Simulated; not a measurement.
# N_i (9-fold void) (+1) in a 120-atom cell of Be3N2 (P6_3/mmc), part 2 of 2

Wanted: the geometry of N_i (9-fold void) at charge +1 in Be3N2 (P6_3/mmc), and the states that it brings. We take a cell of 120 host atoms with 1 N put in.

Plane-wave PAW DFT, PBEsol; relaxation and single points of a defect supercell at fixed charge in a uniform background.

So far: Set-up; Relaxing the atoms, PBEsol.

## Step 2: Relaxing the atoms, PBEsol (continued)

Level of this step: plane-wave PAW DFT, PBEsol; relaxation of all atoms of a defect supercell at fixed charge in a uniform background.

The steps of the relaxation:

| step | energy less that of the first step (eV) | largest force component (eV/Å) |
| --- | --- | --- |
| 1 | 0.0000 | 4.1213 |
| 2 | -3.1331 | 2.9307 |
| 3 | -5.3005 | 1.8427 |
| 4 | -6.2326 | 1.8487 |
| 5 | -6.7441 | 2.3794 |
| 6 | -7.5228 | 1.2953 |
| 7 | -8.1087 | 1.2813 |
| 8 | -8.7444 | 1.1875 |
| 9 | -9.1005 | 0.4186 |
| 10 | -9.1575 | 0.5554 |
| 11 | -9.2150 | 1.6241 |
| 12 | -9.2553 | 0.3306 |
| 13 | -9.2846 | 0.1067 |
| 14 | -9.2859 | 0.2171 |
| 15 | -9.2929 | 0.0892 |
| 16 | -9.2936 | 0.0925 |
| 17 | -9.2948 | 0.0539 |
| 18 | -9.2950 | 0.0430 |
| 19 | -9.2951 | 0.0103 |
| 20 | -9.2951 | 0.0103 |

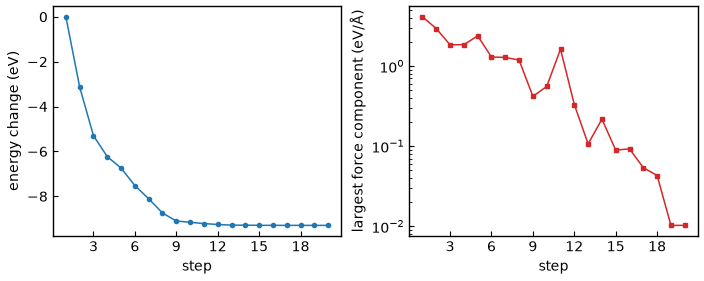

Energy and largest force along the relaxation.

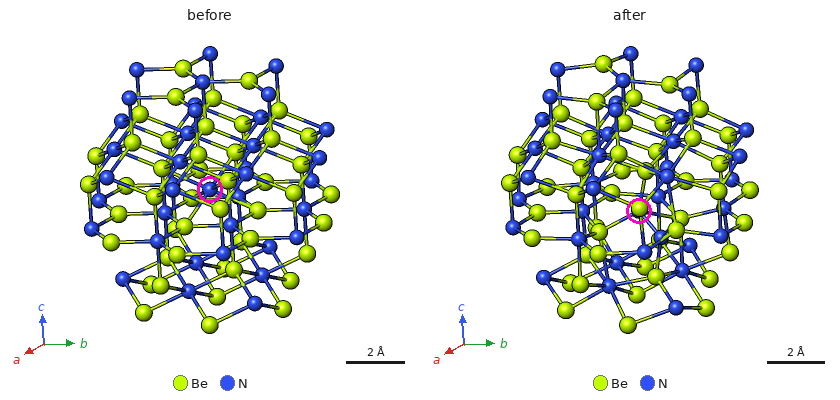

Before and after: the atoms that start within 5 Å of the centre. N121, which moves most, is ringed if it is among them.

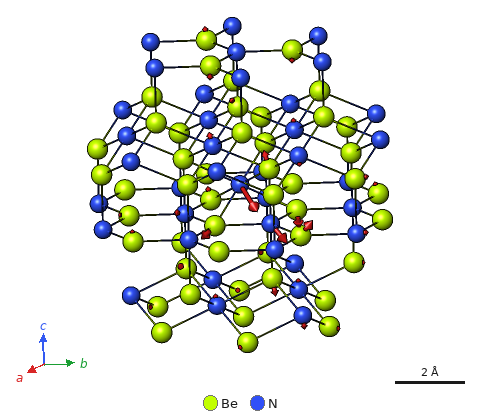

Displacements in the relaxation from the typed sites near the centre, scaled, the mean shift taken out; the longest in the cell stands for 1.30 Å.

The atoms that moved most (Å, from the sites as typed, ahead of the random displacement, the mean shift of all atoms taken out):

| atom | dx | dy | dz | length |
| --- | --- | --- | --- | --- |
| N121 | 0.264 | 1.208 | -0.413 | 1.304 |
| N89 | -0.124 | 0.475 | -0.377 | 0.619 |
| Be78 | -0.113 | 0.257 | 0.338 | 0.439 |
| Be107 | 0.148 | -0.246 | -0.289 | 0.408 |
| Be76 | -0.092 | -0.068 | -0.384 | 0.401 |
| Be68 | 0.032 | -0.110 | 0.308 | 0.329 |
| Be65 | 0.014 | 0.115 | -0.268 | 0.292 |
| Be75 | 0.002 | -0.003 | 0.244 | 0.244 |

The largest force component ends at 0.0103 eV/Å, within the tolerance of 0.02 eV/Å. The energy fell by 9.30 eV, counted from the randomly displaced start.

Neighbours of N121 at the end:

| atom | distance (Å) |
| --- | --- |
| N89 | 1.267 |
| Be68 | 1.605 |
| Be107 | 1.614 |
| Be76 | 2.001 |
| Be78 | 2.356 |
| Be65 | 2.431 |
| N118 | 2.547 |
| N110 | 2.551 |

Among the atoms that came to bonding distance: N89–N121 1.27 Å (from 1.84).

## Step 3: Single point

Defect states can disperse in a cell of this size, so the energy is taken again at a 2×2×2 shifted mesh, on the relaxed structure. This run also reports how far each state near the gap is spread.

The sampling is now a 2×2×2 shifted mesh.

Contents of qp1.point/input.yaml:

```yaml
crystal:
  checkpoint: "../qp1.relax_smeared.run"
  host: checkpoint
total_charge: 1
basis:
  ecutwfc: 420
  xc_grid: 2
hamiltonian:
  xc: pbesol
kpoints:
  mp_grid: { grid: [2, 2, 2], shift: [0.5, 0.5, 0.5] }
scf:
  occupations: { method: fermi_dirac, width: 0.01 }
  max_iter: 100
output:
  forces: true
  eigenvalues: true
  charged_corrections:
    epsilon: [4.54, 4.54, 5.47]
    static_epsilon: [11.71, 11.71, 32.82]
    defect_position: [0.5, 0.833333, 0.835757]
  eigenstates: { localisation: true }
  populations: true
checkpoint:
  read: "../qp1.relax_smeared.run"
  write: "../qp1.point.run"
  compress: false
  write_wavefunctions: false
  write_every: 100000
```

Run with:

```
$ dft run input.yaml --threads 4 --pin off --max-ram 7536MiB --backend cpu --events-out ev --progress --plain --runs-dir out
```

Numbers of over 12 decimals in the logs are rounded to 6 here.

The log of the run:

```text
[...]
crystal.checkpoint: the structure is that of <dir>, a `relax` run, at its step 20: its result, under pbesol at a charge of 1 e; 121 atoms read, 0 with a starting moment; crystal.structure_sha256 for this input is
[...]
Crystal: 121 atoms, lattice volume = 812.349 Å³
Basis set: ecut = 420 eV, 15933 PW (Γ), exchange–correlation on 144×144×144 points (8 copies of the dense FFT grid, shifted against one another)
Bands: 315, of which v1, the nominal top of the filled ones, is band 194 counted from 1 (193 counted from 0)
Symmetry: 1 space group operations
[...]
k-points: 4 of 8 (time reversal used)
[...]
SCF iter   6: F=-25189.088606 eV  HF=-25189.088606 eV  |F-HF|=1.35e-9  |Δ(HF+E_count)|=   6.13e-9  Δρ=3.62e-7  dr2=1.74e-9  ethr=5.64e-12  ⟨swp⟩=12.0  Hψ=6637  notcnv=0
SCF 1 converged in 6 iterations: F = -25189.088606 eV  dr2 = 1.74e-9
[...]
SCF converged after 6 iterations
Free energy (F): -25189.088606 eV
[...]
Internal energy: -25189.088606 eV  (E = F + TS)
E sigma→0 (E₀):  -25189.088606 eV
Fermi energy:    9.115337 eV
[...]
--- Forces (eV/Å), atoms counted from 1 ---
  atom   1  Be     0.00023895    -0.00135162     0.00028001
  atom   2  Be    -0.00077659    -0.00482934    -0.00004339
  [... 36 atoms left out ...]
  atom  39  Be    -0.00046295     0.00292956     0.00104998
  [... 8 atoms left out ...]
  atom  48  Be     0.00318334    -0.00658549     0.00355202
  [... 2 atoms left out ...]
  atom  51  N     -0.00259067     0.00111691    -0.00420756
  [... 8 atoms left out ...]
  atom  60  N     -0.00796204    -0.00824907    -0.00458450
  [... 7 atoms left out ...]
  atom  68  Be     0.00432709     0.00819415    -0.00097091
  [... 7 atoms left out ...]
  atom  76  Be    -0.00221591    -0.00481282    -0.00261993
  [... 20 atoms left out ...]
  atom  97  Be     0.00105669     0.00352593     0.00067523
  [... 9 atoms left out ...]
  atom 107  Be     0.01096157    -0.00670296    -0.00970603
  [... 10 atoms left out ...]
  atom 118  N      0.00482437     0.00774370    -0.00531269
  [... 2 atoms left out ...]
  atom 121  N     -0.02594047     0.00706598     0.01032673
  max |Σ_I F_I| component: 2.31e-5 eV/Å
[...]
F Makov-Payne    = n/a  (the rows are of the electrons' constant alone; dft place-levels tells what screens the charge)
[...]
--- Band table (eV) ---
[...]
[... further k-points left out ...]
--- Löwdin populations: 121 sites ---
  site symbol       q [e]
     0     Be      0.5196
     1     Be      0.5198
  [... 36 atoms left out ...]
    38     Be      0.5160
  [... 8 atoms left out ...]
    47     Be      0.5139
  [... 2 atoms left out ...]
    50      N      6.7884
  [... 8 atoms left out ...]
    59      N      6.8159
  [... 7 atoms left out ...]
    67     Be      0.5096
  [... 7 atoms left out ...]
    75     Be      0.4892
  [... 20 atoms left out ...]
    96     Be      0.5148
  [... 9 atoms left out ...]
   106     Be      0.4991
  [... 10 atoms left out ...]
   117      N      6.8713
  [... 2 atoms left out ...]
   120      N      5.7574
  spilling = 0.048338 (of n_electrons = 388.000000)
```

Elapsed: 65 s, on 4 threads of Intel Xeon Platinum 8488C (Sapphire Rapids), shared host; peak memory 4.8 GiB.

Under PBEsol at a 2×2×2 shifted mesh the largest force component on this structure is 0.04 eV/Å.

States next to the filling edge at the first k-point, on the run's own zero (eigenstates.tsv). The participation number counts the atoms that a state is spread over, of 121; bands count from 0.

| spin | band | energy (eV) | occupation | participation | largest share on | share |
| --- | --- | --- | --- | --- | --- | --- |
| both | 188 | 7.392 | 2.00 | 46.8 | N119 | 0.06 |
| both | 189 | 7.470 | 2.00 | 51.3 | N56 | 0.06 |
| both | 190 | 7.506 | 2.00 | 50.2 | N86 | 0.05 |
| both | 191 | 7.550 | 2.00 | 49.5 | N87 | 0.06 |
| both | 192 | 7.804 | 2.00 | 47.6 | N115 | 0.05 |
| both | 193 | 8.668 | 2.00 | 6.8 | N89 | 0.26 |
| both | 194 | 9.577 | 0.00 | 4.7 | N121 | 0.32 |
| both | 195 | 12.307 | 0.00 | 93.6 | Be16 | 0.02 |
| both | 196 | 12.444 | 0.00 | 88.6 | Be44 | 0.02 |
| both | 197 | 12.540 | 0.00 | 79.6 | Be17 | 0.03 |
| both | 198 | 12.980 | 0.00 | 81.3 | Be16 | 0.04 |

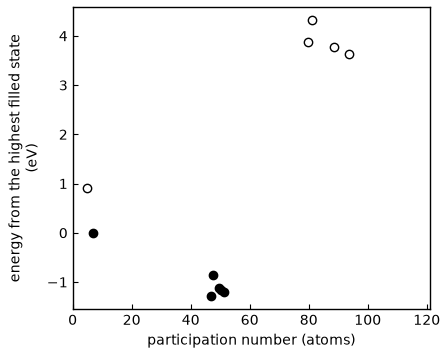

States next to the filling edge at the first k-point: energy against spread. Filled marks are occupied, open marks empty.

Under PBEsol at the first k-point of a 2×2×2 shifted mesh, the highest filled state is spread over 7 of 121 atoms, and the lowest empty one, 0.91 eV above it, is spread over 5 of 121 atoms.

Valence electrons by atom (Löwdin), nearest atoms first, with the excess over far atoms of the same element, which can also hold differences between inequivalent host sites (the log counts sites from 0):

| atom | distance from the centre (Å) | electrons | excess |
| --- | --- | --- | --- |
| N121 | 1.30 | 5.757 | -1.065 |
| Be48 | 1.81 | 0.514 | -0.004 |
| N60 | 1.83 | 6.816 | -0.007 |
| Be39 | 1.83 | 0.516 | -0.002 |
| Be97 | 1.90 | 0.515 | -0.003 |
| Be68 | 1.90 | 0.510 | -0.009 |
| N118 | 1.97 | 6.871 | 0.049 |
| Be107 | 2.01 | 0.499 | -0.019 |

From the caveats of place-levels on the PBEsol run of this state at a 2×2×2 shifted mesh, each cut to its opening words:

- charge +1: the far atoms show a dipole or second moment of the defect's charge, for which the correction takes or leaves out 0.984 eV: further moments aren't read, and [...]
- charge +1: its displacements don't fall off away from the defect: farther atoms stand 0.063 Å off the host's places

## Step 4: Summary of results

| Item | Value |
| --- | --- |
| charge | +1 |
| total moment | none, the run has no spin polarisation |
| energy gained in the first finished relaxation of this state as set up | 9.30 eV, from the start as set up |
| largest displacement from the places given at the start | 1.30 Å |
| neighbours of N121 | N 1.27, Be 1.60, Be 1.61, Be 2.00, Be 2.36, Be 2.43 Å |
| correction by place-levels, image charge and alignment (PBEsol) | 0.44 eV |
| highest filled state at the first k-point | spread over 7 of 121 atoms |
| lowest empty state at the first k-point | 0.91 eV above it, spread over 5 of 121 atoms |

**Reading.** At charge +1 the cell relaxes by 9.30 eV from its start (a figure that depends in part on that start) in its first finished relaxation; after the last one (PBEsol) atoms stand up to 1.30 Å from the places given at the start; at the first k-point the highest filled state is spread over 7 of 121 atoms and the lowest empty one lies 0.91 eV above it. place-levels (PBEsol) holds charge +1 at 0 μB (lowest) and 2 μB (0.29 eV over the lowest), and puts (+1/0) at 0.95 eV above the valence top, with a gap of 3.25 eV. The energy fell by 9.295 eV from the randomly displaced start; against the sites as typed, N121 ends farthest off, by 1.30 Å, once the mean shift is taken out. N121 ends 1.30 Å from where it was put, so the defect's name tells the start alone. Against a neutral run at the same places, place-levels reads the difference in charge as narrow (1.20 Å where it is widest against the cell, wide from 1.47 Å); the carrier so read can be that of either run. Fixed occupations did not converge here, and a width of 0.01 eV did. Keep in mind: PBEsol makes the gap too small and tends to spread out bound carriers.

[Logs are printed without paths, hosts, clocks, repeated set-up lines and the standing remarks that a program may print on its own settings, such as how far it seeks lower states.]

[Hosts, paths, dates, database ids (printed as entryN), source tags and the programs' standing remarks are cut or masked in the printed files.]

[A defect's name tells the site on which it was built; relaxed atoms can leave that site.]

[For some hosts the program warned that the k-mesh of the response run may be too coarse for force constants and the static dielectric constant; such warnings are not shown here.]
